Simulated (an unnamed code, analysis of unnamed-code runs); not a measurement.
## Preparing MgB2C2 (Pnnm) as a host crystal

Aim: the runs on the perfect crystal MgB2C2 (Pnnm) that a defect calculation needs first.

Calculated with the unnamed code; plane-wave PAW DFT, PBEsol; single point of the host's primitive cell on a dense mesh; PAW set soft_1, in the first sound run; inputs show where later runs differ.

**1. Starting point**

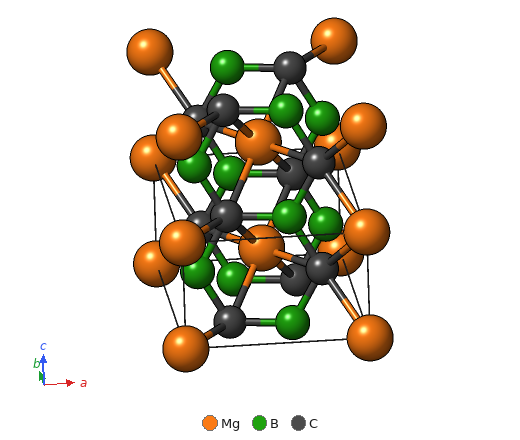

The cell as given, slightly off an axis (magnesium orange, boron green, carbon dark grey). 1×1×2 cells are drawn. Some periodic images of atoms are drawn too.

**2. Primitive cell on a dense mesh**

A dense mesh gives the host's converged energy, against which the supercell's sampling is tested.

dense/input.yaml

```yaml
crystal:
  lattice:
    - [4.6171364732, 0.0, 0.0]
    - [0.0, 7.1705446614, 0.0]
    - [0.0, 0.0, 2.765922915]
  atoms:
    - { symbol: Mg, position: [0.5, 0.5, 0.5] }
    - { symbol: Mg, position: [0.0, 0.0, 0.0] }
    - { symbol: B, position: [0.8841371796, 0.7295992314, 0.5] }
    - { symbol: B, position: [0.1158628204, 0.2704007686, 0.5] }
    - { symbol: B, position: [0.6158628204, 0.2295992314, 0.0] }
    - { symbol: B, position: [0.3841371796, 0.7704007686, 0.0] }
    - { symbol: C, position: [0.7843144079, 0.2208155935, 0.5] }
    - { symbol: C, position: [0.2156855921, 0.7791844065, 0.5] }
    - { symbol: C, position: [0.7156855921, 0.7208155935, 0.0] }
    - { symbol: C, position: [0.2843144079, 0.2791844065, 0.0] }
basis:
  ecutwfc: 420
  xc_grid: 2
hamiltonian:
  xc: pbesol
  pseudopotentials: { kind: paw, paw: { folder: soft_1 }, xc_functional: pbe }
kpoints:
  mp_grid: { grid: [6, 4, 10] }
scf:
  occupations: { method: fermi_dirac, width: 0.01 }
  max_iter: 80
```

Launch:

```sh
$ dft run input.yaml --threads 4 --pin off --max-ram 7536MiB --backend cpu --events-out ev --progress --plain --runs-dir out
```

Numbers of over 12 decimals in the logs are rounded to 6 here.

The log of the run:

```text
Engine: dft, aarch64-unknown-linux-gnu
Pseudopotentials: kind: paw
Pseudopotential: Mg, paw, valence charge 10, recommended cutoff 420 eV (normal), soft_1/Mg.paw
Pseudopotential: B, paw, valence charge 3, recommended cutoff 420 eV (normal), soft_1/B.paw
Pseudopotential: C, paw, valence charge 4, recommended cutoff 420 eV (normal), soft_1/C.paw
Functional definition: PBEsol
  exchange = pbesol_x
  correlation = pbesol_c
Crystal: 10 atoms, lattice volume = 91.572 Å³
Basis set: ecut = 420 eV, 1769 PW (Γ), exchange–correlation on 64×96×40 points (8 copies of the dense FFT grid, shifted against one another)
Bands: 34, of which v1, the nominal top of the filled ones, is band 24 counted from 1 (23 counted from 0)
Symmetry: 8 space group operations
Space group: Pnnm (ITA 58), of the structure as read, at distance tolerance 4.5e-5 Å
k-points: 72 of 240
Non-local potential: Mg, projectors of the file, l = 0: 3, l = 1: 2, l = 2: 1
Non-local potential: B, projectors of the file, l = 0: 2, l = 1: 2, l = 2: 1
Non-local potential: C, projectors of the file, l = 0: 2, l = 1: 2, l = 2: 1
PAW form: soft (Blöchl's): semilocal exchange-correlation on the pseudo side does not see the compensation charge
PAW frozen core: Mg, regenerated for the run's functional, and the local potential with it (the file was generated under x = pbe(κ = 0.804, μ = 0.219515), c = pbe(β = 0.066725))
PAW frozen core: B, regenerated for the run's functional, and the local potential with it (the file was generated under x = pbe(κ = 0.804, μ = 0.219515), c = pbe(β = 0.066725))
PAW frozen core: C, regenerated for the run's functional, and the local potential with it (the file was generated under x = pbe(κ = 0.804, μ = 0.219515), c = pbe(β = 0.066725))
PAW one-centre angular grid: Mg, 110 points (default); XC on 64 Gauss nodes
PAW one-centre angular grid: B, 110 points (default); XC on 64 Gauss nodes
PAW one-centre angular grid: C, 110 points (default); XC on 64 Gauss nodes
Initial density: superposition of atomic densities (chi_scale 0.1, normalization cell, long waves kept (reshape's long-wave potential 0.01 eV rms))
Initial wavefunctions: pseudopotential atomic-orbital guess
Functional: x = pbesol(κ = 0.804, μ = 0.123457), c = pbesol(β = 0.046)
SCF iter   1: F=—  HF=-5427.633595 eV  |F-HF|=—  |Δ(HF+E_count)|=         —  Δρ=1.08e-1  dr2=1.33e1  ethr=3.10e-3  ⟨swp⟩=6.4  Hψ=11539  notcnv=0  defer=5
preconditioner: auto → Resta (q_TF=auto, 2.450 Å⁻¹)  ε∞=3.8  [insulator: Δε(μ)=2.707 eV  Ē_g=13.187 eV  σ=0.010 eV  W_gap=1.00  n_scr=20 (ndim 8)  ℏωp=22.0 eV  f_vac=0.000  D(μ)=0.00/eV (n_scr^D=0)  ε∞_Penn≈3.8]
SCF iter   2: F=—  HF=-5423.898191 eV  |F-HF|=—  |Δ(HF+E_count)|=    3.74e0  Δρ=4.87e-2  dr2=2.58e0  ethr=3.10e-3  ⟨swp⟩=3.0  Hψ=4766  notcnv=0  defer=381
SCF iter   3: F=—  HF=-5422.984024 eV  |F-HF|=—  |Δ(HF+E_count)|=   9.14e-1  Δρ=1.09e-2  dr2=1.68e-1  ethr=3.10e-3  ⟨swp⟩=2.3  Hψ=3686  notcnv=0  defer=379
SCF iter   4: F=—  HF=-5422.939043 eV  |F-HF|=—  |Δ(HF+E_count)|=   4.50e-2  Δρ=2.87e-3  dr2=1.02e-2  ethr=3.49e-4  ⟨swp⟩=2.6  Hψ=4081  notcnv=0  defer=368
SCF iter   5: F=—  HF=-5422.939830 eV  |F-HF|=—  |Δ(HF+E_count)|=   7.87e-4  Δρ=4.75e-4  dr2=3.05e-4  ethr=2.12e-5  ⟨swp⟩=2.2  Hψ=3314  notcnv=0  defer=224
automatic band count: iteration 5 solves 32 bands in place of 34: the levels show a gap, and the empty bands left out lie too high to hold charge; the band table lists the bands solved (type scf.n_extra_bands for more)
SCF iter   6: F=—  HF=-5422.939996 eV  |F-HF|=—  |Δ(HF+E_count)|=   1.65e-4  Δρ=9.63e-5  dr2=7.52e-6  ethr=6.36e-7  ⟨swp⟩=2.0  Hψ=3523  notcnv=0  defer=224
SCF iter   7: F=—  HF=-5422.939959 eV  |F-HF|=—  |Δ(HF+E_count)|=   3.67e-5  Δρ=2.56e-5  dr2=3.45e-7  ethr=1.57e-8  ⟨swp⟩=2.0  Hψ=3809  notcnv=0  defer=224
SCF iter   8: F=-5422.939959 eV  HF=-5422.939959 eV  |F-HF|=8.52e-9  |Δ(HF+E_count)|=   1.48e-7  Δρ=5.79e-6  dr2=3.03e-8  ethr=2.08e-10  ⟨swp⟩=3.0  Hψ=5316  notcnv=0
SCF 1 converged in 8 iterations: F = -5422.939959 eV  dr2 = 3.03e-8
  greatest PAW one-centre occupation: 1.000 electrons in one spin orbital (limit 2), on the Mg atom at site 1 (counted from 0), in its partial waves of l = 0
SCF converged after 8 iterations
Free energy (F): -5422.939959 eV
Harris-Foulkes:  -5422.939959 eV  (|F-HF|=8.52e-9)
Internal energy: -5422.939959 eV  (E = F + TS)
E sigma→0 (E₀):  -5422.939959 eV
Fermi energy:    8.753253 eV
--- Per-component energies (eV) ---
  E_band       = -609.721744
  E_kinetic    = 694.154341
  E_local      = -3923.628910  (includes V_loc(G=0)·N_el)
  E_nonlocal   = 516.418151
  E_hartree    = 1342.522436
  E_xc         = -373.321290
  E_vxc        = -457.918313  (∫ρ·V_xc dr)
  E_paw        = -1262.915161  (= ΣΔE_a)
  E_vpaw       = -123.784662  (= ΣTr[D̂ρ^β])
  E_aug_tail   = -0.000160  (compensation charges beyond the density's cutoff)
  E_ewald      = -2416.430336
  E_core_change = 0.260970  (= ΣΔE_core)
  E_smearing   = -0.000000  (= −TS)
  E_closure    = 0.000000  (closes the sum)
  Σ components = -5422.939959   (vs F -5422.939959, Δ=0.00e0)
```

Elapsed: 3.1 s, on 4 threads of Arm Neoverse V1, shared host; peak memory 0.46 GiB; 12 s of CPU time.

In the SCF lines HF is the Harris–Foulkes energy and dr2 the Hartree energy of the density residual, in eV; the loop may stop once dr2 is under the threshold and the program's other checks hold. Hψ counts applications of the Hamiltonian.

**3. Self-consistent run**

This step: plane-wave PAW DFT, PBEsol; single point of the defect-free supercell, a test of its k-points; PAW set soft_1 (unnamed code).

System of this step: MgB2C2 (Pnnm). The cell holds 60 atoms: 12 Mg, 24 B and 24 C. Its edges and angles: a = 8.528 Å, b = 8.528 Å, c = 8.298 Å, α = 90.0°, β = 90.0°, γ = 65.6°.

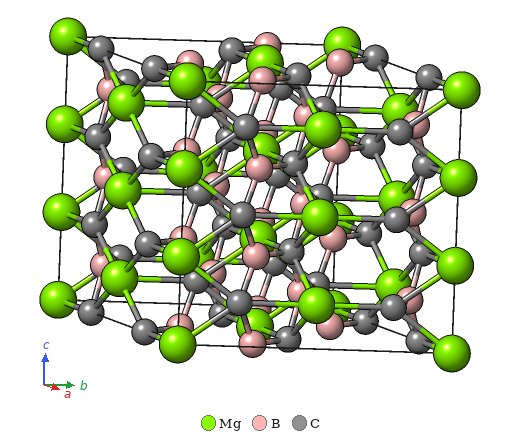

The cell of this step (magnesium green, boron pink, carbon grey). Some periodic images of atoms are drawn too.

pristine.sampling/input.yaml

```yaml
crystal:
  lattice:
    - [4.6171364732, 7.1705446614, 0.0]
    - [-4.6171364732, 7.1705446614, 0.0]
    - [0.0, 0.0, 8.2977687449]
  atoms:
    - { symbol: Mg, position: [0.0, 0.5, 0.1666666667] }
    - { symbol: Mg, position: [0.5, 0.0, 0.1666666667] }
    - { symbol: Mg, position: [0.0, 0.0, 0.0] }
    - { symbol: Mg, position: [0.5, 0.5, 0.0] }
    - { symbol: B, position: [0.3068682055, 0.4227310259, 0.1666666667] }
    - { symbol: B, position: [0.8068682055, 0.9227310259, 0.1666666667] }
    - { symbol: B, position: [0.1931317945, 0.0772689741, 0.1666666667] }
    - { symbol: B, position: [0.6931317945, 0.5772689741, 0.1666666667] }
    - { symbol: B, position: [0.4227310259, 0.8068682055, 0.0] }
    - { symbol: B, position: [0.9227310259, 0.3068682055, 0.0] }
    - { symbol: B, position: [0.0772689741, 0.6931317945, 0.0] }
    - { symbol: B, position: [0.5772689741, 0.1931317945, 0.0] }
    - { symbol: C, position: [0.0025650007, 0.2182505928, 0.1666666667] }
    - { symbol: C, position: [0.5025650007, 0.7182505928, 0.1666666667] }
    - { symbol: C, position: [0.4974349993, 0.2817494072, 0.1666666667] }
    - { symbol: C, position: [0.9974349993, 0.7817494072, 0.1666666667] }
    - { symbol: C, position: [0.2182505928, 0.5025650007, 0.0] }
    - { symbol: C, position: [0.7182505928, 0.0025650007, 0.0] }
    - { symbol: C, position: [0.2817494072, 0.9974349993, 0.0] }
    - { symbol: C, position: [0.7817494072, 0.4974349993, 0.0] }
    - { symbol: Mg, position: [0.0, 0.5, 0.5] }
    - { symbol: Mg, position: [0.5, 0.0, 0.5] }
    - { symbol: Mg, position: [0.0, 0.0, 0.3333333333] }
    - { symbol: Mg, position: [0.5, 0.5, 0.3333333333] }
    - { symbol: B, position: [0.3068682055, 0.4227310259, 0.5] }
    - { symbol: B, position: [0.8068682055, 0.9227310259, 0.5] }
    - { symbol: B, position: [0.1931317945, 0.0772689741, 0.5] }
    - { symbol: B, position: [0.6931317945, 0.5772689741, 0.5] }
    - { symbol: B, position: [0.4227310259, 0.8068682055, 0.3333333333] }
    - { symbol: B, position: [0.9227310259, 0.3068682055, 0.3333333333] }
    - { symbol: B, position: [0.0772689741, 0.6931317945, 0.3333333333] }
    - { symbol: B, position: [0.5772689741, 0.1931317945, 0.3333333333] }
    - { symbol: C, position: [0.0025650007, 0.2182505928, 0.5] }
    - { symbol: C, position: [0.5025650007, 0.7182505928, 0.5] }
    - { symbol: C, position: [0.4974349993, 0.2817494072, 0.5] }
    - { symbol: C, position: [0.9974349993, 0.7817494072, 0.5] }
    - { symbol: C, position: [0.2182505928, 0.5025650007, 0.3333333333] }
    - { symbol: C, position: [0.7182505928, 0.0025650007, 0.3333333333] }
    - { symbol: C, position: [0.2817494072, 0.9974349993, 0.3333333333] }
    - { symbol: C, position: [0.7817494072, 0.4974349993, 0.3333333333] }
    - { symbol: Mg, position: [0.0, 0.5, 0.8333333333] }
    - { symbol: Mg, position: [0.5, 0.0, 0.8333333333] }
    - { symbol: Mg, position: [0.0, 0.0, 0.6666666667] }
    - { symbol: Mg, position: [0.5, 0.5, 0.6666666667] }
    - { symbol: B, position: [0.3068682055, 0.4227310259, 0.8333333333] }
    - { symbol: B, position: [0.8068682055, 0.9227310259, 0.8333333333] }
    - { symbol: B, position: [0.1931317945, 0.0772689741, 0.8333333333] }
    - { symbol: B, position: [0.6931317945, 0.5772689741, 0.8333333333] }
    - { symbol: B, position: [0.4227310259, 0.8068682055, 0.6666666667] }
    - { symbol: B, position: [0.9227310259, 0.3068682055, 0.6666666667] }
    - { symbol: B, position: [0.0772689741, 0.6931317945, 0.6666666667] }
    - { symbol: B, position: [0.5772689741, 0.1931317945, 0.6666666667] }
    - { symbol: C, position: [0.0025650007, 0.2182505928, 0.8333333333] }
    - { symbol: C, position: [0.5025650007, 0.7182505928, 0.8333333333] }
    - { symbol: C, position: [0.4974349993, 0.2817494072, 0.8333333333] }
    - { symbol: C, position: [0.9974349993, 0.7817494072, 0.8333333333] }
    - { symbol: C, position: [0.2182505928, 0.5025650007, 0.6666666667] }
    - { symbol: C, position: [0.7182505928, 0.0025650007, 0.6666666667] }
    - { symbol: C, position: [0.2817494072, 0.9974349993, 0.6666666667] }
    - { symbol: C, position: [0.7817494072, 0.4974349993, 0.6666666667] }
basis:
  ecutwfc: 420
  xc_grid: 2
hamiltonian:
  xc: pbesol
  pseudopotentials: { kind: paw, paw: { folder: soft_1 }, xc_functional: pbe }
kpoints:
  mp_grid: { grid: [1, 1, 1] }
scf:
  occupations: { method: fermi_dirac, width: 0.01 }
  max_iter: 80
```

The log of the run:

```text
[...]
Crystal: 60 atoms, lattice volume = 549.435 Å³
Basis set: ecut = 420 eV, 10723 PW (Γ), exchange–correlation on 120×120×120 points (8 copies of the dense FFT grid, shifted against one another)
Bands: 204, of which v1, the nominal top of the filled ones, is band 144 counted from 1 (143 counted from 0)
Symmetry: 48 space group operations
[...]
k-points: 1
[...]
SCF iter   1: F=—  HF=-32565.622483 eV  |F-HF|=—  |Δ(HF+E_count)|=         —  Δρ=1.08e-1  dr2=7.85e1  ethr=3.10e-3  ⟨swp⟩=7.0  Hψ=951  notcnv=0  defer=5
[...]
SCF iter   8: F=-32538.269795 eV  HF=-32538.269795 eV  |F-HF|=8.84e-8  |Δ(HF+E_count)|=   2.43e-6  Δρ=5.62e-6  dr2=1.57e-7  ethr=1.91e-10  ⟨swp⟩=3.0  Hψ=446  notcnv=0
SCF 1 converged in 8 iterations: F = -32538.269795 eV  dr2 = 1.57e-7
[...]
SCF converged after 8 iterations
Free energy (F): -32538.269795 eV
[...]
Internal energy: -32538.269795 eV  (E = F + TS)
E sigma→0 (E₀):  -32538.269795 eV
Fermi energy:    8.804470 eV
[...]
```

Elapsed: 2.5 s, on 4 threads; peak memory 0.63 GiB; 8.9 s of CPU time.

This step gave:

```
energy over dense mesh : -0.01050 eV/atom
```

(Part 1 of 3 ends here.)

[Logs are printed without paths, hosts, clocks, repeated set-up lines and the standing remarks that a program may print on its own settings, such as how far it seeks lower states.]

[Hosts, paths, dates, database ids (printed as entryN), source tags and the programs' standing remarks are cut or masked in the printed files.]

[Runs of the host that timed out are not shown.]

[For some hosts the program warned that the k-mesh of the response run may be too coarse for force constants and the static dielectric constant; such warnings are not always shown.]

[The program warned that the k-mesh of a response run behind this text may be too coarse: force constants, and the static dielectric constant and all else formed from them, are not shown converged.]
